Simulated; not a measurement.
# AlP (F-43m) under biaxial strain in the (001) plane, part 2 of 3

Aim: how do the optical modes of AlP (F-43m) shift and split under this strain?

DFT PBE, scalar-relativistic, plane waves, PAW; PAW set soft_1.

So far. Step 3 (Tight relaxation): The forces vanish by symmetry and the pressure is 0.006 GPa, within the tolerances set. The cell now holds 20.88 Å³/atom.

The database entry behind the starting cell differs from later determinations by our own check (0.1 to 0.3 % short, probably kX units), so it need not match the best structure at ambient conditions.

### Step 4. Zone-centre response at rest

The modes at rest are the reference of the series, and the response to a field gives the dielectric tensor and the Born charges.

input.yaml

```yaml
crystal:
  lattice:
    - [0.0, 2.7535785374, 2.7535785374]
    - [2.7535785374, 0.0, 2.7535785374]
    - [2.7535785374, 2.7535785374, 0.0]
  atoms:
    - { symbol: Al, position: [0.0, 0.0, 0.0] }
    - { symbol: P, position: [0.75, 0.75, 0.75] }
kpoints:
  mp_grid: { grid: [12, 12, 12] }
hamiltonian:
  xc: pbe
  pseudopotentials: { kind: paw, paw: { folder: soft_1 } }
scf:
  occupations: { method: fixed }
output:
  eigenvalues: true
phonons:
  method: dfpt
  dielectric: true
  rigid_motions: translations
```

Launch:

```bash
> dft run input.yaml --threads 4 --pin off --max-ram 10240MiB --backend cpu --events-out ev --progress --plain --runs-dir out
```

Numbers of over 12 decimals in the logs are rounded to 6 here.

What it wrote:

```text
[...]
Crystal: 2 atoms, lattice volume = 41.756 Å³
Basis set: ecut = 420 eV, 869 PW (Γ), exchange–correlation on 54×54×54 points (8 copies of the dense FFT grid, shifted against one another)
Bands: 8, of which v1, the nominal top of the filled ones, is band 4 counted from 1 (3 counted from 0)
Symmetry: 24 space group operations
k-points: 280 of 1728 (irreducible under 4 space group operations, time reversal used)
[...]
SCF iter   1: F=—  HF=-1294.710626 eV  |F-HF|=—  |Δ(HF+E_count)|=         —  Δρ=4.35e-2  dr2=1.04e0  ethr=3.10e-3  ⟨swp⟩=5.4  Hψ=16572  notcnv=0  defer=529
[...]
SCF iter   8: F=-1294.445861 eV  HF=-1294.445861 eV  |F-HF|=2.27e-13  |Δ(HF+E_count)|=  9.50e-11  Δρ=1.62e-7  dr2=7.35e-12  ethr=1.25e-12  ⟨swp⟩=10.5  Hψ=18977  notcnv=0
SCF 1 converged in 8 iterations: F = -1294.445861 eV  dr2 = 7.35e-12
[...]
NSCF: frozen V_eff on 1 k-points
DFPT response loops at Γ: preconditioner auto → none (the input reference at scf.mixing.eps_inf says where Resta's filter doesn't serve); β = 0.50; Broyden in place of MSR1
── the response to a field inside a basis, on 12×12×12 k-points: an SCF that follows is theirs, and a resumed run solves both again ──
Bands: 5, of which v1, the nominal top of the filled ones, is band 4 counted from 1 (3 counted from 0)
k-points: 182 of 1728 (irreducible under 6 space group operations, time reversal used)
[...]
Eigensolver: Dense (182 Hₖ)
SCF iter   1: F=—  HF=-1294.445346 eV  |F-HF|=—  |Δ(HF+E_count)|=         —  Δρ=2.12e-5  dr2=4.49e-8  ethr=1.00e-1
[...]
SCF iter   2: F=-1294.445347 eV  HF=-1294.445346 eV  |F-HF|=1.01e-7  |Δ(HF+E_count)|=   2.91e-7  Δρ=1.09e-5  dr2=1.17e-8  ethr=5.61e-10
SCF 1 converged in 2 iterations: F = -1294.445347 eV  dr2 = 1.17e-8
[...]
SCF converged after 8 iterations
Free energy (F): -1294.445861 eV
[...]
Internal energy: -1294.445861 eV  (E = F + TS)
E sigma→0 (E₀):  -1294.445861 eV
Fermi energy:    4.786908 eV
[...]
--- Band table (eV; the first three rows and the last of 280) ---
[...]
--- Phonons (Γ-DFPT): 2 representative perturbations + reference, on 280 of 1728 k-points (Σ response iterations 6) ---
  k mesh reduced under 4 symmetry operations, with k and −k counted as one. Each operation leaves every solved perturbation unchanged. A smaller set is not considered because the run solves the response to a homogeneous field
  ASR residual: 3.167e-5 → 0.000e0 eV/Å²; symmetrization residual: 5.355e-7 eV/Å²
  ASR residual per site (eV/Å²): 1.56e-5 3.17e-5
  Γ frequencies (cm⁻¹): 0.00 0.00 0.00 426.46 426.46 426.46
  ε∞ (high-frequency dielectric tensor):
        8.119307     0.000000     0.000000
        0.000000     8.119307     0.000000
        0.000000     0.000000     8.119307
  ε⁰ (static dielectric tensor: ions relaxed, cell fixed):
       10.383145     0.000000     0.000000
        0.000000    10.383145    -0.000000
        0.000000    -0.000000    10.383145
  ε⁰ − ε∞ (ionic part):
        2.263838     0.000000    -0.000000
        0.000000     2.263838    -0.000000
       -0.000000    -0.000000     2.263838
  softest optical mode at Γ: 426.46 cm⁻¹; the repairs (sum rule, projections) moved no ω² at Γ by more than (0.56 cm⁻¹)²
  Born effective charges Z* (e; rows j = field, columns β = displacement):
    site 0:
         2.24459    0.00000   -0.00000
         0.00000    2.24459    0.00000
        -0.00000    0.00000    2.24459
    site 1:
        -2.24459   -0.00000    0.00000
        -0.00000   -2.24459   -0.00000
         0.00000   -0.00000   -2.24459
  Z* charge neutrality: 1.763e-5 e pre-enforcement
  solved inside a basis spanned on kpoints, on 12×12×12 k-points, its susceptibility summed on 16×16×16: ε∞ is read to err by 2.2e-2, Z* by 7.2e-3 e (field_mesh: kpoints solves on kpoints); Z* is corrected for what the basis lacks
  optical modes at Γ without the LO–TO term, one row a degenerate level:
      ω (cm⁻¹)  modes    IR ((D/Å)²/amu)
        426.46      3            24.1819
  optical modes at Γ + LO–TO along q̂ = [1.0000, 0.0000, 0.0000]:
      ω (cm⁻¹)  modes    IR ((D/Å)²/amu)
        426.46      2            16.1213
        482.26      1             8.0606
  optical modes at Γ + LO–TO along q̂ = [0.0000, 1.0000, 0.0000]:
      ω (cm⁻¹)  modes    IR ((D/Å)²/amu)
        426.46      2            16.1213
        482.26      1             8.0606
  optical modes at Γ + LO–TO along q̂ = [0.0000, 0.0000, 1.0000]:
      ω (cm⁻¹)  modes    IR ((D/Å)²/amu)
        426.46      2            16.1213
        482.26      1             8.0606
```

Elapsed: 17 s, on 4 threads of Arm Neoverse V1, shared host; peak memory 0.58 GiB; 64 s of CPU time.

Numbers from this step:

| Property | Result |
| --- | --- |
| sum-rule residual before enforcement | 3.17e-5 eV/Å² |
| miss of the charge sum rule | 1.76e-5 e |
| estimated error of the dielectric tensor | 0.02183 |
| estimated error of the Born charges | 0.007236 e |
| point group | -43m |
| highest optical mode at the zone centre (no LO-TO term) | 426.5 cm⁻¹ |
| lowest optical zone-centre mode | 426.5 cm⁻¹ |
| mean high-frequency dielectric constant | 8.119 |
| largest Born charge (third of the trace) | 2.245 e |
| mean static dielectric constant | 10.38 |
| top of the zone-centre spectrum with the field | 482.3 cm⁻¹ |

Without the LO-TO term. Patterns of degenerate modes are one choice out of their space. The modes at Γ (shares of kinetic energy by element, %):

```
mode  frequency (cm⁻¹)  symmetry  Al %  P %
   1               0.0  acoustic    47   53
   2               0.0  acoustic    47   53
   3               0.0  acoustic    47   53
   4             426.5        T2    53   47
   5             426.5        T2    53   47
   6             426.5        T2    53   47
```

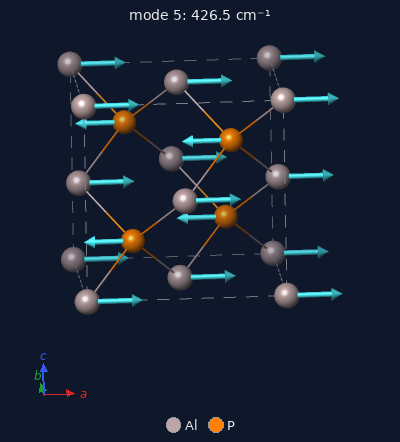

Displacement patterns of mode 5 at Γ; arrows are exaggerated. Bonds to atoms that aren't drawn are left out. Some periodic images of atoms are drawn too.

Optical modes at the zone centre, without and with the macroscopic field of the longitudinal modes; each column is sorted by frequency, so a row need not hold one and the same mode. Modes with and without the field, by row:

```
rank among optical modes  no field (cm⁻¹)  q along (1, 0, 0) (cm⁻¹)
                       1            426.5                     426.5
                       2            426.5                     426.5
                       3            426.5                     482.3
```

Born charge (rows field, columns displacement) (e), principal values of the symmetric part by kind of site:

```
atom  atoms with these values    low  middle   high   mean
 Al1                        1   2.24    2.24   2.24   2.24
  P2                        1  -2.24   -2.24  -2.24  -2.24
```

In full for P2:

```
-2.24  0.00  0.00
 0.00 -2.24  0.00
 0.00  0.00 -2.24
```

High-frequency dielectric tensor:

```
8.12 0.00 0.00
0.00 8.12 0.00
0.00 0.00 8.12
```

Static dielectric tensor (ions relaxed, fixed cell):

```
10.38  0.00  0.00
 0.00 10.38  0.00
 0.00  0.00 10.38
```

Transverse modes. Infrared lines, with heights relative to the strongest:

```
position (cm⁻¹)  label  relative intensity
            426     T2                 100
```

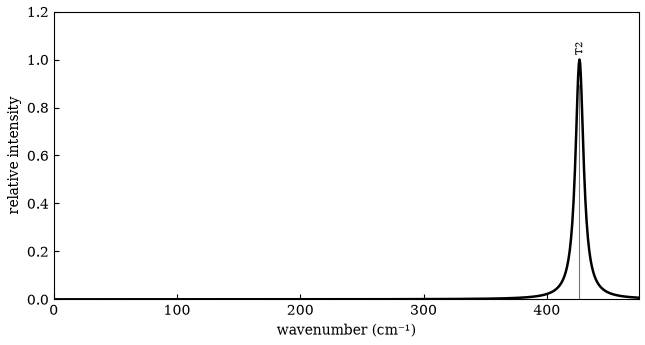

The infrared spectrum, broadened with Lorentzians of width 8 cm⁻¹; bars mark the lines.

Before it was imposed, the acoustic sum rule was missed by 3.2e-5 eV/Å² and the charge sum rule by 1.8e-5 e. Small misses are needed for a sound result but don't prove that mesh and cutoff are converged. The lowest optical mode is real, 426 cm⁻¹.

### Step 5. Relaxation of a member: biaxial strain of +4 % in the (001) plane

The cell takes a biaxial strain of +4 % in the (001) plane. The strained lengths are held, while the rest of the cell and the atoms relax.

input.yaml, the sections that differ from step 4:

```yaml
crystal:
  lattice:
    - [0.0, 2.863721679, 2.6703496729]
    - [2.863721679, 0.0, 2.6703496729]
    - [2.863721679, 2.863721679, 0.0]
  atoms:
    - { symbol: Al, position: [0.0, 0.0, 0.0] }
    - { symbol: P, position: [0.75, 0.75, 0.75] }
  conventional_axes: [[-1, 1, 1], [1, -1, 1], [1, 1, -1]]
output:
  forces: true
  stress: true
  eigenvalues: true
relax:
  adjacent_minimum: "off"
  f_tol: 0.001
  max_steps: 60
  cell: { stress_tol: 0.01, fix: [a, b, gamma] }
# kpoints, hamiltonian, scf: as in step 4
# phonons: removed
```

What it wrote:

```text
[...]
Crystal: 2 atoms, lattice volume = 43.799 Å³
Basis set: ecut = 420 eV, 869 PW (Γ), exchange–correlation on 54×54×60 points (8 copies of the dense FFT grid, shifted against one another)
Bands: 8, of which v1, the nominal top of the filled ones, is band 4 counted from 1 (3 counted from 0)
Symmetry: 8 space group operations
[...]
k-points: 163 of 1728 (time reversal used)
[...]
P = ⅓ Tr σ = -3.0105 GPa (-30.105 kbar)
--- Band table (eV; the first three rows and the last of 163) ---
[...]
--- Relaxed structure (3 steps of the walk, 3 accepted, 1 SCFs on fresh bases) ---
[...]
cell:  # Å, volume = 43.3199 Å³
    - [0, 2.863721679, 2.641169]
    - [2.863721679, 0, 2.641169]
    - [2.863721679, 2.863721679, 0]
  atoms:
    - { symbol: Al, position: [0, 0, 0] }
    - { symbol: P, position: [0.750000, 0.750000, 0.750000] }
[key lines of the parts left out:]
SCF converged after 6 iterations
Free energy (F): -1294.397013 eV
Fermi energy:    4.679287 eV
```

The job ended after 7.3 s (4 threads; peak memory 0.41 GiB).

Relaxation path:

```
step  energy less that of the first step (eV)  largest force component (eV/Å)  pressure (GPa)  volume (Å³)
   1                                   0.0000                          0.0000           -3.71        43.80
   2                                  -0.0015                          0.0000           -3.18        43.43
   3                                  -0.0016                          0.0000           -3.01        43.32
  4*                                  -0.0016                          0.0000           -3.01        43.32
```

Relaxation steps marked * repeat the geometry before them on a plane-wave basis chosen anew for their cell, so energy and pressure can jump there.

The run keeps the 8 symmetry operations that it works with, so distortions that break them were not tested.

```
conventional cell, symmetrised  before  after  change
                         a (Å)   4.050  4.050  +0.0 %
                         b (Å)   4.050  4.050  +0.0 %
                         c (Å)   5.341  5.282  -1.1 %
              volume (Å³/atom)   21.90  21.66  -1.1 %
```

Final coordinates:

```xyz
2
Lattice="0.0000 2.8637 2.6412 2.8637 0.0000 2.6412 2.8637 2.8637 0.0000" Properties=species:S:1:pos:R:3 pbc="T T T"
Al    0.0000    0.0000    0.0000
P     4.2956    4.2956    3.9618
```

This step gave:

```yaml
pressure: -3.010 GPa
gap_on_the_k_mesh: 1.241 eV
volume_per_atom: 21.66 Å³
```

The forces vanish by symmetry.

The cell shrank by 1.1 % in volume.

### Step 6. Modes of this member: biaxial strain of +4 % in the (001) plane

The zone-centre modes follow for biaxial strain of +4 % in the (001) plane, with the response to a field.

input.yaml, the sections that differ from step 5:

```yaml
crystal:
  lattice:
    - [0.0, 2.863721679, 2.6411693168]
    - [2.863721679, 0.0, 2.6411693168]
    - [2.863721679, 2.863721679, 0.0]
  atoms:
    - { symbol: Al, position: [0.0, 0.0, 0.0] }
    - { symbol: P, position: [0.75, 0.75, 0.75] }
output:
  eigenvalues: true
phonons:
  method: dfpt
  dielectric: true
  rigid_motions: translations
# kpoints, hamiltonian, scf: as in step 5
# relax: removed
```

What it wrote:

```text
[...]
Crystal: 2 atoms, lattice volume = 43.320 Å³
Basis set: ecut = 420 eV, 853 PW (Γ), exchange–correlation on 60×60×60 points (8 copies of the dense FFT grid, shifted against one another)
Bands: 8, of which v1, the nominal top of the filled ones, is band 4 counted from 1 (3 counted from 0)
Symmetry: 8 space group operations
k-points: 868 of 1728 (irreducible under 1 space group operation, time reversal used)
[...]
SCF iter   1: F=—  HF=-1294.647551 eV  |F-HF|=—  |Δ(HF+E_count)|=         —  Δρ=4.17e-2  dr2=1.02e0  ethr=3.10e-3  ⟨swp⟩=5.3  Hψ=51222  notcnv=0  defer=1716
[...]
SCF iter   8: F=-1294.397013 eV  HF=-1294.397013 eV  |F-HF|=4.55e-13  |Δ(HF+E_count)|=  1.52e-10  Δρ=1.72e-7  dr2=8.45e-12  ethr=1.25e-12  ⟨swp⟩=10.2  Hψ=58762  notcnv=0
SCF 1 converged in 8 iterations: F = -1294.397013 eV  dr2 = 8.45e-12
[...]
Bands: 5, of which v1, the nominal top of the filled ones, is band 4 counted from 1 (3 counted from 0)
k-points: 468 of 1728 (irreducible under 2 space group operations, time reversal used)
[...]
Eigensolver: Dense (468 Hₖ)
SCF iter   1: F=—  HF=-1294.396570 eV  |F-HF|=—  |Δ(HF+E_count)|=         —  Δρ=2.41e-5  dr2=4.77e-8  ethr=1.00e-1
[...]
SCF iter   2: F=-1294.396571 eV  HF=-1294.396571 eV  |F-HF|=1.09e-7  |Δ(HF+E_count)|=   3.17e-7  Δρ=1.23e-5  dr2=1.24e-8  ethr=5.96e-10
SCF 1 converged in 2 iterations: F = -1294.396571 eV  dr2 = 1.24e-8
[...]
SCF converged after 8 iterations
Free energy (F): -1294.397013 eV
[...]
Internal energy: -1294.397013 eV  (E = F + TS)
E sigma→0 (E₀):  -1294.397013 eV
Fermi energy:    4.679287 eV
[...]
--- Band table (eV; the first three rows and the last of 868) ---
[...]
k mesh reduced under 1 symmetry operation, with k and −k counted as one. Each operation leaves every solved perturbation unchanged. A smaller set is not considered because the run solves the response to a homogeneous field
  ASR residual: 4.383e-5 → 0.000e0 eV/Å²; symmetrization residual: 1.144e-6 eV/Å²
  ASR residual per site (eV/Å²): 5.86e-6 4.38e-5
  Γ frequencies (cm⁻¹): 0.00 0.00 0.00 399.65 406.06 406.06
  ε∞ (high-frequency dielectric tensor):
        8.469582    -0.000000     0.000000
       -0.000000     8.469582     0.000000
        0.000000     0.000000     8.048905
  ε⁰ (static dielectric tensor: ions relaxed, cell fixed):
       11.206134    -0.000000     0.000000
       -0.000000    11.206134     0.000000
        0.000000     0.000000    10.184406
  ε⁰ − ε∞ (ionic part):
        2.736553    -0.000000     0.000000
       -0.000000     2.736553     0.000000
        0.000000     0.000000     2.135502
[...]
Born effective charges Z* (e; rows j = field, columns β = displacement):
    site 0:
         2.39337    0.00000   -0.00000
         0.00000    2.39337    0.00000
         0.00000    0.00000    2.08089
    site 1:
        -2.39337    0.00000    0.00000
         0.00000   -2.39337   -0.00000
        -0.00000   -0.00000   -2.08089
  Z* charge neutrality: 2.759e-4 e pre-enforcement
[...]
optical modes at Γ without the LO–TO term, one row a degenerate level:
      ω (cm⁻¹)  modes    IR ((D/Å)²/amu)
        399.65      1             6.9278
        406.06      2            18.3292
  optical modes at Γ + LO–TO along q̂ = [1.0000, 0.0000, 0.0000]:
      ω (cm⁻¹)  modes    IR ((D/Å)²/amu)
        399.65      1             6.9278
        406.06      1             9.1646
        467.08      1             9.1646
  optical modes at Γ + LO–TO along q̂ = [0.0000, 1.0000, 0.0000]:
      ω (cm⁻¹)  modes    IR ((D/Å)²/amu)
        399.65      1             6.9278
        406.06      1             9.1646
        467.08      1             9.1646
  optical modes at Γ + LO–TO along q̂ = [0.0000, 0.0000, 1.0000]:
      ω (cm⁻¹)  modes    IR ((D/Å)²/amu)
        406.06      2            18.3292
        449.55      1             6.9278
```

Wall time 61 s (4 threads); peak memory 1.2 GiB; 3.9 min of CPU time.

Numbers from this step:

| Item | Value |
| --- | --- |
| sum-rule residual before enforcement | 4.38e-5 eV/Å² |
| miss of the charge sum rule | 2.76e-4 e |
| estimated error of the dielectric tensor | 0.02306 |
| estimated error of the Born charges | 0.007791 e |
| point group | -42m |
| highest optical mode at the zone centre (no LO-TO term) | 406.1 cm⁻¹ |
| lowest optical zone-centre mode | 399.6 cm⁻¹ |
| mean high-frequency dielectric constant | 8.329 |
| largest Born charge (third of the trace) | 2.289 e |
| mean static dielectric constant | 10.87 |
| top of the zone-centre spectrum with the field | 467.1 cm⁻¹ |

Without the LO-TO term. Patterns of degenerate modes are one choice out of their space. Modes at Γ, with each element's share of the kinetic energy:

```
mode  frequency (cm⁻¹)  symmetry  Al %  P %
   1               0.0  acoustic    47   53
   2               0.0  acoustic    47   53
   3               0.0  acoustic    47   53
   4             399.6        B2    53   47
   5             406.1         E    53   47
   6             406.1         E    53   47
```

Transverse modes. Lines of the infrared spectrum (strongest = 100):

```
position (cm⁻¹)  label  relative intensity
            400     B2                  38
            406      E                 100
```

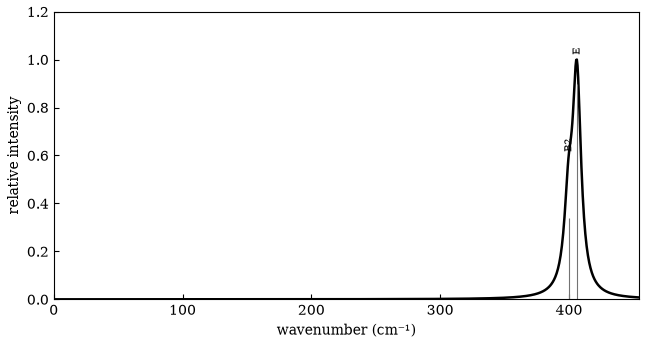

The infrared spectrum, broadened with Lorentzians of width 8 cm⁻¹; bars mark the lines.

Without the LO-TO term the lowest optical mode is real, 400 cm⁻¹, and the highest lies at 406.1 cm⁻¹.

For the mean high-frequency dielectric constant, step 4 gave 8.12; this run, with strain 4 %, gives 8.33 (+3 %).

### Step 7. A member of the series: biaxial strain of -4 % in the (001) plane

The cell takes a biaxial strain of -4 % in the (001) plane. The strained lengths are held, while the rest of the cell and the atoms relax.

input.yaml, the sections that differ from step 6:

```yaml
crystal:
  lattice:
    - [0.0, 2.6434353958, 2.8318322834]
    - [2.6434353958, 0.0, 2.8318322834]
    - [2.6434353958, 2.6434353958, 0.0]
  atoms:
    - { symbol: Al, position: [0.0, 0.0, 0.0] }
    - { symbol: P, position: [0.75, 0.75, 0.75] }
  conventional_axes: [[-1, 1, 1], [1, -1, 1], [1, 1, -1]]
output:
  forces: true
  stress: true
  eigenvalues: true
relax:
  adjacent_minimum: "off"
  f_tol: 0.001
  max_steps: 60
  cell: { stress_tol: 0.01, fix: [a, b, gamma] }
# kpoints, hamiltonian, scf: as in step 6
# phonons: removed
```

What it wrote:

```text
[...]
Crystal: 2 atoms, lattice volume = 39.576 Å³
Basis set: ecut = 420 eV, 781 PW (Γ), exchange–correlation on 54×54×50 points (8 copies of the dense FFT grid, shifted against one another)
Bands: 8, of which v1, the nominal top of the filled ones, is band 4 counted from 1 (3 counted from 0)
Symmetry: 8 space group operations
[...]
k-points: 163 of 1728 (time reversal used)
[...]
--- Band table (eV; the first three rows and the last of 163) ---
[...]
--- Relaxed structure (3 steps of the walk, 3 accepted, 1 SCFs on fresh bases) ---
[...]
cell:  # Å, volume = 39.9279 Å³
    - [-6.983137985782582e-19, 2.6434353958, 2.856992]
    - [2.6434353958, 0, 2.856992]
    - [2.6434353958, 2.6434353958, -6.51856193376327e-19]
  atoms:
    - { symbol: Al, position: [0, 0, 0] }
    - { symbol: P, position: [0.75, 0.75, 0.75] }
[key lines of the parts left out:]
SCF converged after 5 iterations
Free energy (F): -1294.388475 eV
Fermi energy:    5.372237 eV
P = ⅓ Tr σ = 3.8321 GPa (38.321 kbar)
```

Run time: 6.8 s. Hardware: 4 threads; peak memory 0.39 GiB.

Relaxation path:

```
step  energy less that of the first step (eV)  largest force component (eV/Å)  pressure (GPa)  volume (Å³)
   1                                   0.0000                          0.0000            4.77        39.58
   2                                  -0.0015                          0.0000            4.00        39.86
   3                                  -0.0016                          0.0000            3.83        39.93
  4*                                  -0.0016                          0.0000            3.83        39.93
```

Relaxation steps marked * repeat the geometry before them on a plane-wave basis chosen anew for their cell, so energy and pressure can jump there.

The run keeps the 8 symmetry operations that it works with, so distortions that break them were not tested.

```
conventional cell, symmetrised  before  after  change
                         a (Å)   3.738  3.738  -0.0 %
                         b (Å)   3.738  3.738  -0.0 %
                         c (Å)   5.664  5.714  +0.9 %
              volume (Å³/atom)   19.79  19.96  +0.9 %
```

The relaxed structure:

```xyz
2
Lattice="0.0000 2.6434 2.8570 2.6434 0.0000 2.8570 2.6434 2.6434 0.0000" Properties=species:S:1:pos:R:3 pbc="T T T"
Al    0.0000    0.0000    0.0000
P     3.9652    3.9652    4.2855
```

This step gave:

| Property | Result |
| --- | --- |
| pressure | 3.832 GPa |
| gap on the k-mesh | 1.272 eV |
| volume per atom | 19.96 Å³ |

The forces vanish by symmetry.

The cell grew by 0.9 % in volume.

(Part 2 of 3 ends here.)

[Logs are printed without paths, hosts, clocks, repeated set-up lines and the standing remarks that a program may print on its own settings, such as how far it seeks lower states.]

[Hosts, paths, dates, database ids (printed as entryN), source tags and the programs' standing remarks are cut or masked in the printed files.]
